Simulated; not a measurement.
# SiO₂: band edges and thermopower

SiO₂, trigonal, space group P3₂21 (No. 154), a = 4.950 Å and c = 5.442 Å. Bands from the unnamed code (r²SCAN, 12 × 12 × 8 k-points) were interpolated to a fine mesh. The curves assume rigid bands and one relaxation time τ for all carriers. The cell was relaxed with PBEsol.

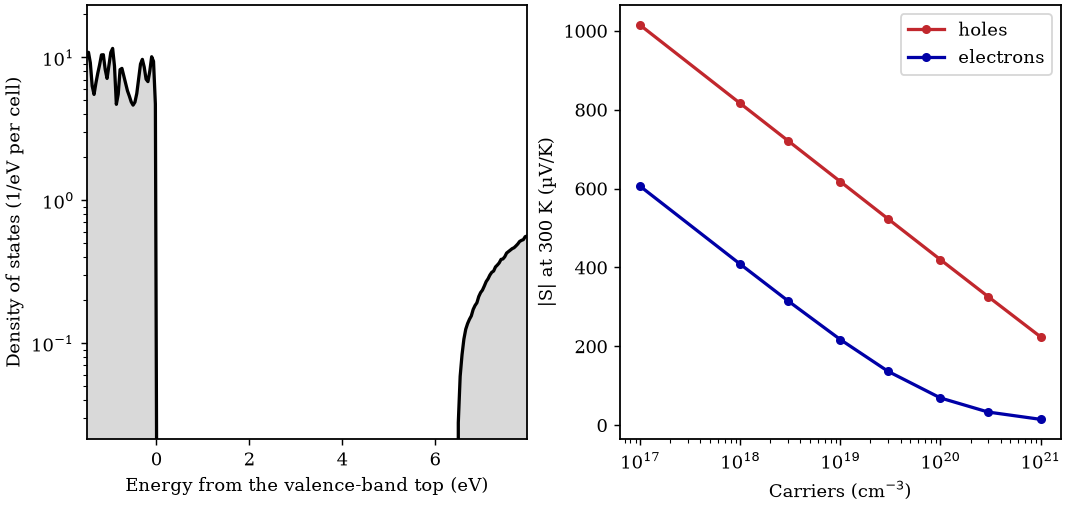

The computed gap is 6.49 eV; gaps from r²SCAN are as a rule too small. Within 0.3 eV of the edges of the gap the cell has 2.4 states below and 0.032 above, both spins counted. Where an edge holds more states, the same number of carriers leaves the Fermi level further out of the band, so |S| is larger for holes: 420 against 69 µV/K for electrons at 10²⁰ cm⁻³. A crystal with so wide a gap can hardly be doped like this; the curves show what its bands alone would give.

Measured cost of this study's runs, whether or not they are used above (unnamed code, r2SCAN, SiO2, 9 atoms, k-mesh 6×6×4, cutoff 600 eV), all on 4 threads of Arm Neoverse V1, shared host:

| run | dense mesh | runs | wall time |
| --- | --- | --- | --- |
| SCF | – | 1 | 8.2 s |
| SCF, dense-mesh levels and bands, from a saved state | 12×12×8 | 1 | 50 s |
| SCF and states at listed k-points, from a saved state | – | 3 | 11 to 49 s each |

Each time is that of one step. Some steps read the files of earlier runs, which need not all be listed here.
